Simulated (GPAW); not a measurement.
## Cost against accuracy in the optics of FeNi3 (Awaruite)

Aim: to see which settings the spectrum of FeNi3 (Awaruite) depends on, and what each costs.

Main program and level: GPAW 26.7.0; DFT, revPBE, plane-wave PAW (GPAW data sets), scalar-relativistic, RPA, optical limit.

**1. Set-up**

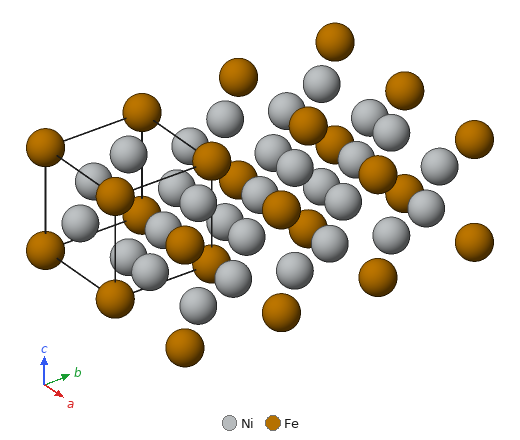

Start, viewed from a free direction; nickel light grey, iron orange. 2×3×1 cells are drawn. Some periodic images of atoms are drawn too.

**2. Ground state**

The self-consistent density comes first; it also tells whether there is a gap, which decides the occupations and the need for a Drude term.

This step: DFT, revPBE, plane-wave PAW (GPAW data sets), scalar-relativistic, ground state (GPAW 26.7.0).

File gs.py:

```python
from ase import Atoms
from ase.dft.bandgap import bandgap
from gpaw import GPAW, PW, FermiDirac

atoms = Atoms(['Ni', 'Ni', 'Ni', 'Fe'],
              cell=[[3.54500000, 0.00000000, 0.00000000],
                    [0.00000000, 3.54500000, 0.00000000],
                    [0.00000000, 0.00000000, 3.54500000]],
              scaled_positions=[[0.50000000, 0.50000000, 0.00000000],
                                [0.50000000, 0.00000000, 0.50000000],
                                [0.00000000, 0.50000000, 0.50000000],
                                [0.00000000, 0.00000000, 0.00000000]],
              pbc=[True, True, True])
atoms.set_initial_magnetic_moments([1.0, 1.0, 1.0, 3.0])
atoms.calc = GPAW(mode=PW(450), xc='revPBE', kpts={'size': (6, 6, 6), 'gamma': True},
                  occupations=FermiDirac(0.05), maxiter=150, txt='gs.txt')
print('energy (eV)', atoms.get_potential_energy())
print('Fermi level (eV)', atoms.calc.get_fermi_level())
print('valence electrons', atoms.calc.get_number_of_electrons())
print('gap (eV)', bandgap(atoms.calc, output=None)[0])
print('direct gap (eV)', bandgap(atoms.calc, direct=True, output=None)[0])
print('moments', atoms.get_magnetic_moments().round(3).tolist())
atoms.calc.write('gs.gpw')
```

Launch:

```sh
$ OMP_NUM_THREADS=1 python gs.py
```

Numbers of over 12 decimals in the logs are rounded to 6 here.

What it wrote:

```text
__  _  _
 | _ |_)|_||  |
 |__||  | ||/\| - 26.7.0

Versions:
  Python: 3.12.14
  ASE:    3.29.0
  Numpy:  2.5.5
  Scipy:  1.18.1
  Libxc:  7.0.0

Input parameters:
  mode=PW(ecut=450.000000),
  kpts=MonkhorstPack(size=(6, 6, 6), gamma=True),
  maxiter=150,
  occupations=Occupations(name='fermi-dirac', width=0.05, fixmagmom=False),
  xc=XC(name='revPBE')

Diagonalizing LCAO Hamiltonian
Converting LCAO to pw mode
[...]
|         32 |        11.267 |     0.000 |        11.260 |     0.000 |
|        ... |               |           |               |           |
|         41 |        23.689 |     0.000 |        24.048 |     0.000 |

No gap
No difference between direct/indirect transitions

--- standard output ---
energy (eV) -29.617076
Fermi level (eV) 9.191883
valence electrons 56.0
gap (eV) 0.0
direct gap (eV) 0.0
moments [0.716, 0.716, 0.716, 2.912]
[key lines of the parts left out:]
Converged in 12 steps
Free energy:     -29.628312
dipole moment: (-15.927530, -15.927530, -15.927530)  # |e|*Ang
```

The job ended after 38 s (1 thread of Arm Neoverse V2, shared host; peak memory 0.17 GiB).

Numbers from this step:

```
energy       : -29.62 eV
Fermi energy : 9.192 eV
electrons    : 56
site moments : 0.716, 0.716, 0.716, 2.912 μB
```

There are states at the Fermi level within the smearing, so the occupations stay smeared and the carriers get a Drude term.

**3. Bands for the response**

The response needs many more empty bands than the density does.

This step: DFT, revPBE, plane-wave PAW (GPAW data sets), scalar-relativistic, bands at fixed density (GPAW 26.7.0).

File nscf.py:

```python
from ase.dft.bandgap import bandgap
from gpaw import GPAW, FermiDirac

calc = GPAW('gs.gpw').fixed_density(kpts={'size': (10, 10, 10), 'gamma': True}, nbands=54, convergence={'bands': 48},
                                    occupations=FermiDirac(0.05), txt='nscf.txt')
print('gap (eV)', bandgap(calc, output=None)[0])
print('direct gap (eV)', bandgap(calc, direct=True, output=None)[0])
calc.write('full.gpw', mode='all')
```

Launch:

```sh
$ OMP_NUM_THREADS=1 python nscf.py
```

What it wrote:

```text
Diagonalizing LCAO Hamiltonian
Converting LCAO to pw mode
convergence criteria:
- Maximum integral of absolute [eigenst]ate change: 4e-08 eV^2 / valence electron
maximum number of iterations: 150

SCF iterations
|iter     |      energy | eigst |  dens |  magmom |
|iter:   1||             | +2.09 |       |  +4.9321|
|iter:   2||             | +1.19 |       |  +4.9321|
|iter:   3||             | +0.13 |       |  +4.9321|
[...]
|iter:  31||             | -7.28 |       |  +4.9321|
|iter:  32||             | -7.35 |       |  +4.9321|
|iter:  33||             | -7.43c|       |  +4.9321|
SCF steps: 33
  __  _  _
 | _ |_)|_||  |
 |__||  | ||/\| - 26.7.0

Versions:
  Python: 3.12.14
  ASE:    3.29.0
  Numpy:  2.5.5
  Scipy:  1.18.1
  Libxc:  7.0.0

Input parameters:
  mode=PW(ecut=450.000000),
  convergence={'bands': 48},
  gpts=array([18, 18, 18]),
  kpts=MonkhorstPack(size=(10, 10, 10), gamma=True),
  maxiter=150,
  nbands=54,
  occupations=Occupations(name='fermi-dirac', width=0.05, fixmagmom=False),
  parallel={},
  xc=XC(name='revPBE')

--- standard output ---
gap (eV) 0.0
direct gap (eV) 0.0
```

The job ended after 4.2 min (1 thread; peak memory 0.27 GiB).

**4. Dielectric function, RPA**

Local fields let the induced charge screen the field inside the cell, which as a rule lowers ε, most along directions where the density is uneven.

This step: DFT, revPBE, plane-wave PAW (GPAW data sets), scalar-relativistic, RPA, optical limit (GPAW 26.7.0).

File df.py:

```python
from gpaw.response.df import DielectricFunction

df = DielectricFunction('full.gpw', frequencies={'type': 'nonlinear', 'domega0': 0.03, 'omega2': 8},
                        ecut=30,
                        eta=0.15,
                        nbands=48,
                        rate=0.2,
                        txt='df.txt')
for direction in ['x']:
    df.get_dielectric_function(xc='RPA', direction=direction, filename=f'df_{direction}.csv')
```

Launch:

```sh
$ OMP_NUM_THREADS=1 python df.py
```

What it wrote:

```text
Using integrator: PointIntegrator
NonLinearFrequencyDescriptor(from 0.000 to 91.912 eV, 533 points)
Nonperiodic BCs:  [False False False]
Using integrator: PointIntegrator
NonLinearFrequencyDescriptor(from 0.000 to 91.912 eV, 533 points)
Nonperiodic BCs:  [False False False]
Using integrator: PointIntegrator

Calculating chi0 body with:
    Ground state adapter containing:
    Number of spins: 2
    Number of kpoints: 1000
    Number of irreducible kpoints: 56
    Number of completely occupied states: 19
    Number of partially occupied states: 33

[...]
Integral kind: spectral function wings

Calculating drude chi0 with:
    Number of frequency points:533
    Plasma frequency decay rate: 0.2 eV

    Ground state adapter containing:
    Number of spins: 2
    Number of kpoints: 1000
    Number of irreducible kpoints: 56
    Number of completely occupied states: 19
    Number of partially occupied states: 33

Symmetries of q_c:
    Direct symmetries (Uq -> q): 48
    Indirect symmetries (TUq -> q): 0
In total 48 allowed symmetries.

56 groups of equivalent kpoints. 94.400000% reduction.

Integral kind: intraband
Plasma frequency:
[[4.82-0.j 0.  +0.j 0.  +0.j]
 [0.  +0.j 4.82-0.j 0.  +0.j]
 [0.  +0.j 0.  +0.j 4.82-0.j]]
```

Run time: 30 s. Hardware: 1 thread; peak memory 0.26 GiB.

Sum at mesh points, not converged in k. The Im ε, E ∥ x by photon energy; read off at these points:

```tsv
photon energy (eV)	Im ε, E ∥ x
2.5	16.9
5.0	5.03
7.5	2.80
10.0	2.15
12.5	1.43
15.0	1.42
17.5	1.00
20.0	0.676
22.5	0.632
25.0	0.592
```

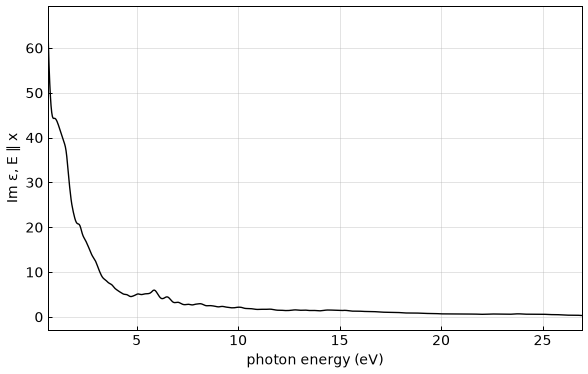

Im ε, E ∥ x against photon energy.

**5. Broadening, 0.3 eV**

The broadening is typed; it stands in for lifetimes and for the finite mesh, and it sets peak heights.

df.py: that of step 4 with these lines changed.

```diff
@@ -4,3 +4,3 @@
                         ecut=30,
-                        eta=0.15,
+                        eta=0.3,
                         nbands=48,
```

Launch:

```sh
$ OMP_NUM_THREADS=1 python df.py
```

What it wrote:

```text
Using integrator: PointIntegrator
NonLinearFrequencyDescriptor(from 0.000 to 91.912 eV, 533 points)
Nonperiodic BCs:  [False False False]
Using integrator: PointIntegrator
NonLinearFrequencyDescriptor(from 0.000 to 91.912 eV, 533 points)
Nonperiodic BCs:  [False False False]
Using integrator: PointIntegrator

Calculating chi0 body with:
    Ground state adapter containing:
    Number of spins: 2
    Number of kpoints: 1000
    Number of irreducible kpoints: 56
    Number of completely occupied states: 19
    Number of partially occupied states: 33

[...]
Integral kind: spectral function wings

Calculating drude chi0 with:
    Number of frequency points:533
    Plasma frequency decay rate: 0.2 eV

    Ground state adapter containing:
    Number of spins: 2
    Number of kpoints: 1000
    Number of irreducible kpoints: 56
    Number of completely occupied states: 19
    Number of partially occupied states: 33

Symmetries of q_c:
    Direct symmetries (Uq -> q): 48
    Indirect symmetries (TUq -> q): 0
In total 48 allowed symmetries.

56 groups of equivalent kpoints. 94.400000% reduction.

Integral kind: intraband
Plasma frequency:
[[4.82-0.j 0.  +0.j 0.  +0.j]
 [0.  +0.j 4.82-0.j 0.  +0.j]
 [0.  +0.j 0.  +0.j 4.82-0.j]]
```

Elapsed: 32 s, on 1 thread; peak memory 0.26 GiB.

The runs together. Table of Im ε by photon energy; read off at these points:

```tsv
photon energy (eV)	base run	broadening, 0.3 eV
2	21.4	21.6
4	6.10	6.46
6	5.36	5.00
8	2.88	2.83
10	2.15	2.09
12	1.48	1.54
14	1.35	1.41
16	1.26	1.25
18	0.944	0.942
20	0.676	0.697
22	0.574	0.597
24	0.640	0.623
26	0.433	0.432
```

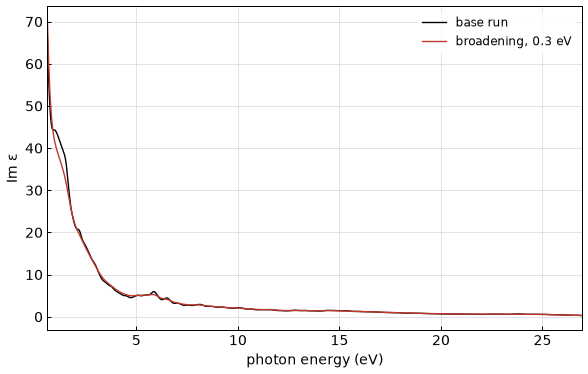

Im ε against photon energy.

**6. Fewer bands**

Against step 4, at the same geometry, the band count changes.

How many empty bands does the window need?

df.py: that of step 5 with these lines changed.

```diff
@@ -4,4 +4,4 @@
                         ecut=30,
-                        eta=0.3,
-                        nbands=48,
+                        eta=0.15,
+                        nbands=34,
                         rate=0.2,
```

Launch:

```sh
$ OMP_NUM_THREADS=1 python df.py
```

What it wrote:

```text
Using integrator: PointIntegrator
NonLinearFrequencyDescriptor(from 0.000 to 75.754 eV, 514 points)
Nonperiodic BCs:  [False False False]
Using integrator: PointIntegrator
NonLinearFrequencyDescriptor(from 0.000 to 75.754 eV, 514 points)
Nonperiodic BCs:  [False False False]
Using integrator: PointIntegrator

Calculating chi0 body with:
    Ground state adapter containing:
    Number of spins: 2
    Number of kpoints: 1000
    Number of irreducible kpoints: 56
    Number of completely occupied states: 19
    Number of partially occupied states: 33

[...]
Integral kind: spectral function wings

Calculating drude chi0 with:
    Number of frequency points:514
    Plasma frequency decay rate: 0.2 eV

    Ground state adapter containing:
    Number of spins: 2
    Number of kpoints: 1000
    Number of irreducible kpoints: 56
    Number of completely occupied states: 19
    Number of partially occupied states: 33

Symmetries of q_c:
    Direct symmetries (Uq -> q): 48
    Indirect symmetries (TUq -> q): 0
In total 48 allowed symmetries.

56 groups of equivalent kpoints. 94.400000% reduction.

Integral kind: intraband
Plasma frequency:
[[4.82-0.j 0.  +0.j 0.  +0.j]
 [0.  +0.j 4.82-0.j 0.  +0.j]
 [0.  +0.j 0.  +0.j 4.82-0.j]]
```

Elapsed: 20 s, on 1 thread; peak memory 0.26 GiB.

The runs together. Im ε against photon energy; read off at these points:

```tsv
photon energy (eV)	base run	fewer bands
2	21.4	21.4
4	6.10	6.10
6	5.36	5.12
8	2.88	2.14
10	2.15	-
12	1.48	-
14	1.35	-
16	1.26	-
18	0.944	-
20	0.676	-
22	0.574	-
24	0.640	-
26	0.433	-
```

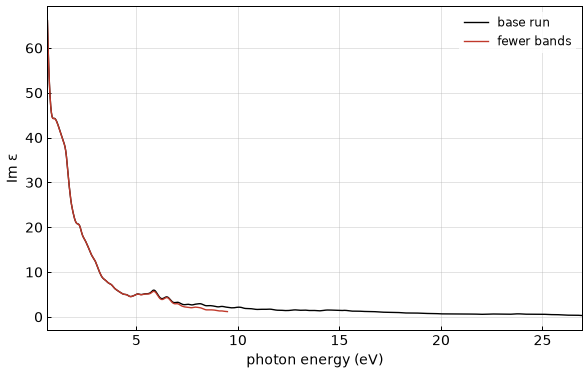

Im ε against photon energy.

**7. What came out**

The carriers' damping of 0.2 eV is typed, not computed; it shapes the response at the lowest energies. The magnetic state comes from one start and need not be the lowest. The curves end at 27 eV, about where the summed bands run out. In this version of GPAW the matrix elements of the optical limit are incomplete, which can lower ε − 1 by up to a tenth where first-row anions or d states rule, and shift it by more in d metals. GPAW's carrier term has the form −ωp²/(ω + i·rate)², which damps like twice the rate and fails at low energy, so the curves leave the lowest energies out. In the base run the sum runs over mesh points 0.18 Å⁻¹ apart with no interpolation, so peaks are partly noise of the mesh, and the Drude plasma energy, a sum over the Fermi surface, isn't converged.

[Machine, clock and banner lines and Python warnings are left out of the logs.]

[Logs are printed without paths, hosts, clocks, repeated set-up lines and the standing remarks that a program may print on its own settings, such as how far it seeks lower states.]

[Hosts, paths, dates, database ids (printed as entryN), source tags and the programs' standing remarks are cut or masked in the printed files.]
